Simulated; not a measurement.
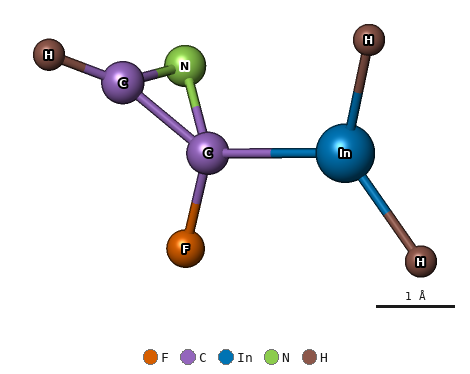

Fig. 1: The structure as given in the input (ball-and-stick view, seen at a tilt). Sticks mark near contacts. Bond lengths as drawn: C–C 1.43 Å, C–F 1.39 Å, C–H 1.08 Å, C–In 2.16 Å, C–N 1.25 to 1.51 Å and H–In 1.71 to 1.72 Å.

# Molecular dynamics of C2H3FInN (part 1 of 3)

System: C2H3FInN, SMILES F[C]1([InH2])C=N1.
Method: RKS BLYP/def2-SVP.

The geometry comes from this level: PBE0-D4/def2-TZVP.

Input:
```yaml
crystal:
  periodic: [false, false, false]
  atoms:
    - {symbol: F, position_ang: [0.141963, -1.529951, -1.139798]}
    - {symbol: C, position_ang: [-0.188114, -0.363353, -0.465062]}
    - {symbol: In, position_ang: [1.371673, 0.342989, 0.857672]}
    - {symbol: C, position_ang: [-1.590698, -0.066274, -0.471290]}
    - {symbol: N, position_ang: [-0.963792, 0.592228, -1.334176]}
    - {symbol: H, position_ang: [2.894263, -0.446149, 0.864078]}
    - {symbol: H, position_ang: [0.945698, 1.695930, 1.833519]}
    - {symbol: H, position_ang: [-2.610984, -0.225411, -0.144953]}
basis:
  gaussian: {orbitals: def2-SVP}
hamiltonian: {xc: {name: BLYP}}
md: {timestep: 0.5 fs, n_steps: 50, ensemble: nvt_nose_hoover, temperature: 700, initial_velocities: maxwell_boltzmann, seed: 140}
```

Machine: 4 threads of Arm Neoverse V2, 23 GiB of memory available, shared host.

Command:
```bash
dft run in.yaml --threads 4 --pin off --events-out ev --progress --plain --max-ram 10444MiB
```

Output:
```
Functional definition: BLYP
  name "BLYP"
  cite "Becke, Phys. Rev. A 38, 3098 (1988) doi:10.1103/PhysRevA.38.3098"
  cite "Lee, Yang & Parr, Phys. Rev. B 37, 785 (1988) doi:10.1103/PhysRevB.37.785"
  parameter beta = 0.0042
  parameter a = 0.04918
  parameter b = 0.132
  parameter c = 0.2533
  parameter d = 0.349
  exchange = b88_x(beta = beta)
  correlation = lyp_c(a = a, b = b, c = c, d = d)
1126 factors; their error is unknown
mean field evaluation 1: about -11486.3843 eV, gradient 4.8e1 eV
mean field evaluation 2: about -11437.9625 eV, gradient 1.2e2 eV
mean field evaluation 4: about -11491.8278 eV, gradient 1.6e1 eV
mean field evaluation 8: about -11492.4289 eV, gradient 8.2e-2 eV
mean field evaluation 16: about -11492.3664 eV, gradient 1.3e-4 eV
mean field -11492.36637002 eV, -422.3366742925 hartree, gradient 3.7e-5 eV, S^2 0.000000; 0 other end points of the search recorded, 0 dependent functions left out
the calculation of the forces begins
reference -11492.36673320 eV, -422.3366876392 hartree; 26, 26 occupied and 71, 71 virtual orbitals, 1126 factors
md step     0: t =     0.00 fs  T =   700.0 K  F+E_penalty+E_count = -11492.36637002 eV  E_kin = 0.542892 eV  conserved = -11491.82347802 eV  (29 SCF iters)
these checks for a lower state are left out or cut short: starts, cluster_reference, orbital_swaps, neighbouring_geometries, increment
1126 factors; their error is unknown
mean field -11492.34505211 eV, -422.3358908736 hartree, gradient 2.3e-5 eV, S^2 0.000000; 0 other end points of the search recorded, 0 dependent functions left out
the calculation of the forces begins
reference -11492.34541514 eV, -422.3359042149 hartree; 26, 26 occupied and 71, 71 virtual orbitals, 1126 factors
md step     1: t =     0.50 fs  T =   672.6 K  F+E_penalty+E_count = -11492.34505211 eV  E_kin = 0.521662 eV  conserved = -11491.82339067 eV  (33 SCF iters)
[... from here on the SCF iterations and repeated set-up lines of each step are left out, up to the last step ...]
md step     2: t =     1.00 fs  T =   635.2 K  F+E_penalty+E_count = -11492.31586041 eV  E_kin = 0.492615 eV  conserved = -11491.82324680 eV  (33 SCF iters)
md step     3: t =     1.50 fs  T =   590.8 K  F+E_penalty+E_count = -11492.28126855 eV  E_kin = 0.458226 eV  conserved = -11491.82304740 eV  (33 SCF iters)
md step     4: t =     2.00 fs  T =   543.8 K  F+E_penalty+E_count = -11492.24457878 eV  E_kin = 0.421779 eV  conserved = -11491.82281100 eV  (33 SCF iters)
md step     5: t =     2.50 fs  T =   499.1 K  F+E_penalty+E_count = -11492.20962002 eV  E_kin = 0.387067 eV  conserved = -11491.82257425 eV  (33 SCF iters)
md step     6: t =     3.00 fs  T =   461.4 K  F+E_penalty+E_count = -11492.18018028 eV  E_kin = 0.357834 eV  conserved = -11491.82238317 eV  (33 SCF iters)
md step     7: t =     3.50 fs  T =   434.6 K  F+E_penalty+E_count = -11492.15929940 eV  E_kin = 0.337076 eV  conserved = -11491.82227945 eV  (33 SCF iters)
md step     8: t =     4.00 fs  T =   420.9 K  F+E_penalty+E_count = -11492.14863003 eV  E_kin = 0.326425 eV  conserved = -11491.82228675 eV  (34 SCF iters)
md step     9: t =     4.50 fs  T =   420.1 K  F+E_penalty+E_count = -11492.14807103 eV  E_kin = 0.325781 eV  conserved = -11491.82240319 eV  (33 SCF iters)
md step    10: t =     5.00 fs  T =   429.8 K  F+E_penalty+E_count = -11492.15578877 eV  E_kin = 0.333337 eV  conserved = -11491.82260279 eV  (33 SCF iters)
md step    11: t =     5.50 fs  T =   446.1 K  F+E_penalty+E_count = -11492.16861297 eV  E_kin = 0.345967 eV  conserved = -11491.82284253 eV  (33 SCF iters)
md step    12: t =     6.00 fs  T =   464.0 K  F+E_penalty+E_count = -11492.18268887 eV  E_kin = 0.359864 eV  conserved = -11491.82307529 eV  (33 SCF iters)
md step    13: t =     6.50 fs  T =   478.7 K  F+E_penalty+E_count = -11492.19420692 eV  E_kin = 0.371259 eV  conserved = -11491.82326093 eV  (33 SCF iters)
md step    14: t =     7.00 fs  T =   486.2 K  F+E_penalty+E_count = -11492.20004317 eV  E_kin = 0.377053 eV  conserved = -11491.82337302 eV  (34 SCF iters)
md step    15: t =     7.50 fs  T =   483.8 K  F+E_penalty+E_count = -11492.19819599 eV  E_kin = 0.375254 eV  conserved = -11491.82340055 eV  (34 SCF iters)
md step    16: t =     8.00 fs  T =   470.8 K  F+E_penalty+E_count = -11492.18797367 eV  E_kin = 0.365163 eV  conserved = -11491.82334964 eV  (34 SCF iters)
md step    17: t =     8.50 fs  T =   447.8 K  F+E_penalty+E_count = -11492.16993179 eV  E_kin = 0.347316 eV  conserved = -11491.82323750 eV  (56 SCF iters)
md step    18: t =     9.00 fs  T =   416.8 K  F+E_penalty+E_count = -11492.14561860 eV  E_kin = 0.323237 eV  conserved = -11491.82308860 eV  (34 SCF iters)
md step    19: t =     9.50 fs  T =   380.4 K  F+E_penalty+E_count = -11492.11719981 eV  E_kin = 0.295061 eV  conserved = -11491.82292915 eV  (34 SCF iters)
md step    20: t =    10.00 fs  T =   341.9 K  F+E_penalty+E_count = -11492.08705360 eV  E_kin = 0.265146 eV  conserved = -11491.82278099 eV  (34 SCF iters)
md step    21: t =    10.50 fs  T =   303.9 K  F+E_penalty+E_count = -11492.05742470 eV  E_kin = 0.235721 eV  conserved = -11491.82265770 eV  (34 SCF iters)
md step    22: t =    11.00 fs  T =   269.1 K  F+E_penalty+E_count = -11492.03020111 eV  E_kin = 0.208667 eV  conserved = -11491.82256479 eV  (34 SCF iters)
md step    23: t =    11.50 fs  T =   239.1 K  F+E_penalty+E_count = -11492.00682843 eV  E_kin = 0.185435 eV  conserved = -11491.82249938 eV  (34 SCF iters)
md step    24: t =    12.00 fs  T =   215.4 K  F+E_penalty+E_count = -11491.98834225 eV  E_kin = 0.167067 eV  conserved = -11491.82245413 eV  (35 SCF iters)
md step    25: t =    12.50 fs  T =   198.9 K  F+E_penalty+E_count = -11491.97546234 eV  E_kin = 0.154290 eV  conserved = -11491.82242320 eV  (35 SCF iters)
md step    26: t =    13.00 fs  T =   190.3 K  F+E_penalty+E_count = -11491.96868318 eV  E_kin = 0.147604 eV  conserved = -11491.82240317 eV  (34 SCF iters)
md step    27: t =    13.50 fs  T =   190.0 K  F+E_penalty+E_count = -11491.96832501 eV  E_kin = 0.147332 eV  conserved = -11491.82239404 eV  (35 SCF iters)
md step    28: t =    14.00 fs  T =   198.1 K  F+E_penalty+E_count = -11491.97453024 eV  E_kin = 0.153615 eV  conserved = -11491.82239979 eV  (34 SCF iters)
md step    29: t =    14.50 fs  T =   214.5 K  F+E_penalty+E_count = -11491.98720975 eV  E_kin = 0.166364 eV  conserved = -11491.82242492 eV  (34 SCF iters)
md step    30: t =    15.00 fs  T =   238.8 K  F+E_penalty+E_count = -11492.00596790 eV  E_kin = 0.185184 eV  conserved = -11491.82247428 eV  (35 SCF iters)
md step    31: t =    15.50 fs  T =   269.9 K  F+E_penalty+E_count = -11492.03002681 eV  E_kin = 0.209296 eV  conserved = -11491.82255155 eV  (35 SCF iters)
md step    32: t =    16.00 fs  T =   306.2 K  F+E_penalty+E_count = -11492.05817371 eV  E_kin = 0.237492 eV  conserved = -11491.82265713 eV  (34 SCF iters)
md step    33: t =    16.50 fs  T =   345.7 K  F+E_penalty+E_count = -11492.08875389 eV  E_kin = 0.268124 eV  conserved = -11491.82278855 eV  (34 SCF iters)
md step    34: t =    17.00 fs  T =   385.7 K  F+E_penalty+E_count = -11492.11971905 eV  E_kin = 0.299151 eV  conserved = -11491.82293880 eV  (34 SCF iters)
md step    35: t =    17.50 fs  T =   423.3 K  F+E_penalty+E_count = -11492.14874332 eV  E_kin = 0.328260 eV  conserved = -11491.82309632 eV  (34 SCF iters)
md step    36: t =    18.00 fs  T =   455.2 K  F+E_penalty+E_count = -11492.17340729 eV  E_kin = 0.353043 eV  conserved = -11491.82324639 eV  (35 SCF iters)
md step    37: t =    18.50 fs  T =   478.7 K  F+E_penalty+E_count = -11492.19143708 eV  E_kin = 0.371241 eV  conserved = -11491.82337170 eV  (34 SCF iters)
md step    38: t =    19.00 fs  T =   491.3 K  F+E_penalty+E_count = -11492.20097707 eV  E_kin = 0.381009 eV  conserved = -11491.82345461 eV  (34 SCF iters)
md step    39: t =    19.50 fs  T =   491.5 K  F+E_penalty+E_count = -11492.20086014 eV  E_kin = 0.381188 eV  conserved = -11491.82348015 eV  (34 SCF iters)
md step    40: t =    20.00 fs  T =   479.0 K  F+E_penalty+E_count = -11492.19083361 eV  E_kin = 0.371525 eV  conserved = -11491.82343965 eV  (34 SCF iters)
md step    41: t =    20.50 fs  T =   454.9 K  F+E_penalty+E_count = -11492.17169585 eV  E_kin = 0.352812 eV  conserved = -11491.82333084 eV  (33 SCF iters)
md step    42: t =    21.00 fs  T =   421.5 K  F+E_penalty+E_count = -11492.14531657 eV  E_kin = 0.326907 eV  conserved = -11491.82316037 eV  (33 SCF iters)
md step    43: t =    21.50 fs  T =   382.4 K  F+E_penalty+E_count = -11492.11451563 eV  E_kin = 0.296607 eV  conserved = -11491.82294485 eV  (33 SCF iters)
md step    44: t =    22.00 fs  T =   342.2 K  F+E_penalty+E_count = -11492.08279288 eV  E_kin = 0.265382 eV  conserved = -11491.82271007 eV  (33 SCF iters)
md step    45: t =    22.50 fs  T =   305.6 K  F+E_penalty+E_count = -11492.05392064 eV  E_kin = 0.236974 eV  conserved = -11491.82248802 eV  (33 SCF iters)
md step    46: t =    23.00 fs  T =   277.1 K  F+E_penalty+E_count = -11492.03143979 eV  E_kin = 0.214893 eV  conserved = -11491.82231296 eV  (32 SCF iters)
md step    47: t =    23.50 fs  T =   260.3 K  F+E_penalty+E_count = -11492.01813048 eV  E_kin = 0.201896 eV  conserved = -11491.82221401 eV  (33 SCF iters)
md step    48: t =    24.00 fs  T =   257.3 K  F+E_penalty+E_count = -11492.01556360 eV  E_kin = 0.199547 eV  conserved = -11491.82220786 eV  (33 SCF iters)
md step    49: t =    24.50 fs  T =   268.1 K  F+E_penalty+E_count = -11492.02384125 eV  E_kin = 0.207960 eV  conserved = -11491.82229485 eV  (33 SCF iters)
these checks for a lower state are left out or cut short: starts, cluster_reference, orbital_swaps, neighbouring_geometries, increment
1126 factors; their error is unknown
mean field -11492.04159605 eV, -422.3247390693 hartree, gradient 2.3e-5 eV, S^2 0.000000; 0 other end points of the search recorded, 0 dependent functions left out
the calculation of the forces begins
reference -11492.04195797 eV, -422.3247523696 hartree; 26, 26 occupied and 71, 71 virtual orbitals, 1126 factors
1126 factors; their error is unknown
mean field evaluation 416: about -11492.0416 eV, gradient 5.5e-2 eV
mean field -11492.04159605 eV, -422.3247390693 hartree, gradient 2.3e-5 eV, S^2 0.000000; 1 other end points of the search recorded, 0 dependent functions left out
the calculation of the forces begins
reference -11492.04195797 eV, -422.3247523696 hartree; 26, 26 occupied and 71, 71 virtual orbitals, 1126 factors
md step    50: t =    25.00 fs  T =   291.1 K  F+E_penalty+E_count = -11492.04159605 eV  E_kin = 0.225797 eV  conserved = -11491.82245645 eV  (54 SCF iters)
```

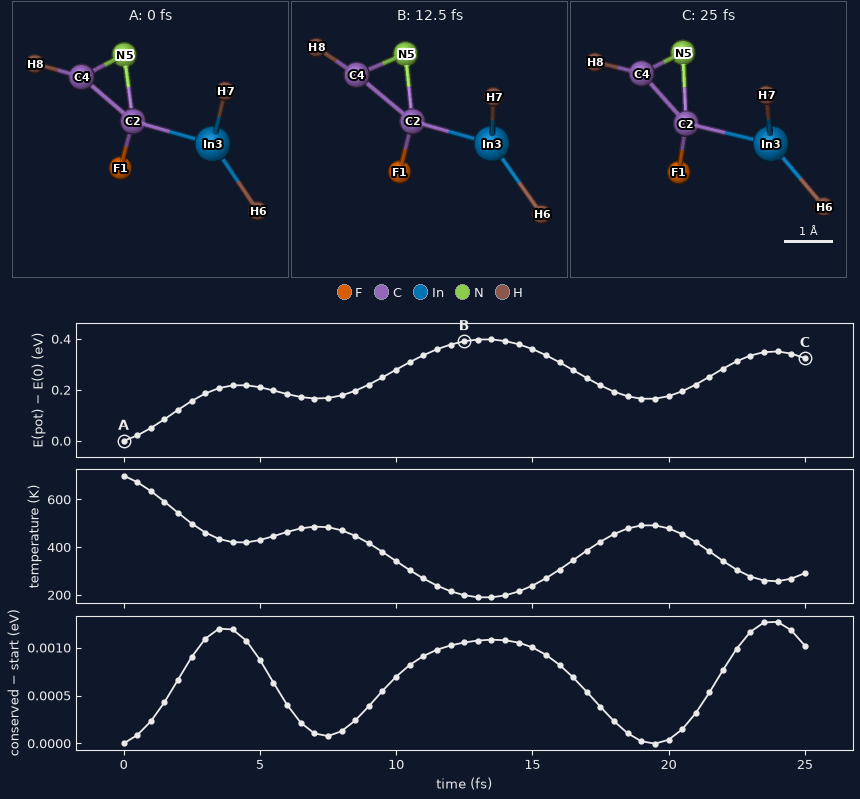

Fig. 2: Frames of the molecular dynamics (ball-and-stick, seen at a tilt) above the curves, on which the letters mark them. The trajectory kept here has 51 frames over 25 fs. The temperature starts at 700 K, ranges from 190 to 700 K and averages 331 K over the second half. The potential energy ends 0.325 eV above its first value. The conserved quantity stays within 0.0013 eV. After an unweighted best fit of the last frame on the first, the root-mean-square displacement is 0.16 Å.

```
Total energy: -11492.04195797 eV, -422.3247523696 hartree
Atom 0 at     0.192198    -1.610053    -1.154553 Å, force    -0.964855     0.014438    -0.474897 eV/Å
Atom 1 at    -0.250921    -0.464235    -0.512164 Å, force     2.362158     0.919473     1.319383 eV/Å
Atom 2 at     1.373565     0.348340     0.854861 Å, force    -0.921660    -0.022303     0.460001 eV/Å
Atom 3 at    -1.592600     0.030830    -0.454413 Å, force    -2.703825    -3.272749     2.631499 eV/Å
Atom 4 at    -0.978312     0.653824    -1.302167 Å, force     1.902592     2.245262    -3.367587 eV/Å
Atom 5 at     2.979928    -0.242293     1.047124 Å, force     0.333294    -0.059240    -0.144361 eV/Å
Atom 6 at     0.661363     1.499083     2.068400 Å, force     0.229986    -0.162545    -0.392986 eV/Å
Atom 7 at    -2.601851    -0.143090    -0.049205 Å, force    -0.237690     0.337666    -0.031051 eV/Å
Dipole moment:    -0.188825    -0.024430     0.252557 e Å
```

Trajectory as extended XYZ (Å, eV, eV/Å), 51 frames, from step=0 to step=50:
```
8
Properties=species:S:1:pos:R:3:forces:R:3 step=0 time_fs=0.0 energy=-11492.36637 temperature=700.0
F     0.1420   -1.5300   -1.1398    0.2405  -0.5694  -0.2661
C    -0.1881   -0.3634   -0.4651    0.5229  -0.3841   0.3021
In    1.3717    0.3430    0.8577    0.1786   0.0715   0.1457
C    -1.5907   -0.0663   -0.4713   -0.8045  -0.4337   0.7997
N    -0.9638    0.5922   -1.3342    0.2643   1.2851  -1.3925
H     2.8943   -0.4461    0.8641    0.3177  -0.1583   0.0104
H     0.9457    1.6959    1.8335   -0.0672   0.2855   0.2107
H    -2.6110   -0.2254   -0.1450   -0.6524  -0.0965   0.1900
8
Properties=species:S:1:pos:R:3:forces:R:3 step=1 time_fs=0.5 energy=-11492.34505 temperature=672.6
F     0.1439   -1.5335   -1.1405    0.1994  -0.4369  -0.2178
C    -0.1877   -0.3605   -0.4671    0.5653  -0.5636   0.3357
In    1.3716    0.3431    0.8573    0.0823   0.1593   0.2115
C    -1.5913   -0.0632   -0.4747   -1.1943  -0.8088   1.3590
N    -0.9647    0.5896   -1.3270    0.6187   1.7445  -2.0326
H     2.8895   -0.4408    0.8757    0.3891  -0.1928   0.0049
H     0.9370    1.6928    1.8477   -0.0482   0.2193   0.1534
H    -2.6150   -0.2028   -0.1458   -0.6123  -0.1210   0.1859
8
Properties=species:S:1:pos:R:3:forces:R:3 step=2 time_fs=1.0 energy=-11492.31586 temperature=635.2
F     0.1458   -1.5371   -1.1411    0.1594  -0.3060  -0.1702
C    -0.1871   -0.3578   -0.4690    0.5939  -0.7392   0.3675
In    1.3716    0.3431    0.8568   -0.0050   0.2452   0.2810
C    -1.5922   -0.0603   -0.4778   -1.6212  -1.1794   1.9191
N    -0.9655    0.5874   -1.3202    0.9697   2.1925  -2.6542
H     2.8856   -0.4359    0.8874    0.4498  -0.2214   0.0005
H     0.9282    1.6903    1.8623   -0.0268   0.1494   0.0920
H    -2.6204   -0.1804   -0.1462   -0.5199  -0.1410   0.1643
8
Properties=species:S:1:pos:R:3:forces:R:3 step=3 time_fs=1.5 energy=-11492.28127 temperature=590.8
F     0.1477   -1.5407   -1.1419    0.1208  -0.1778  -0.1236
C    -0.1864   -0.3552   -0.4709    0.6051  -0.9074   0.3955
In    1.3716    0.3432    0.8564   -0.0797   0.3254   0.3528
C    -1.5934   -0.0576   -0.4806   -2.0515  -1.5237   2.4509
N    -0.9662    0.5855   -1.3138    1.3003   2.6081  -3.2301
H     2.8829   -0.4315    0.8991    0.4974  -0.2427  -0.0034
H     0.9193    1.6881    1.8770   -0.0038   0.0785   0.0283
H    -2.6271   -0.1584   -0.1462   -0.3885  -0.1605   0.1296
```

Run time: the run behind this (8 atoms in its input) took 48 s of wall time on 4 threads of Arm Neoverse V2. The machine was shared, so the time is rough. The program was a development build.
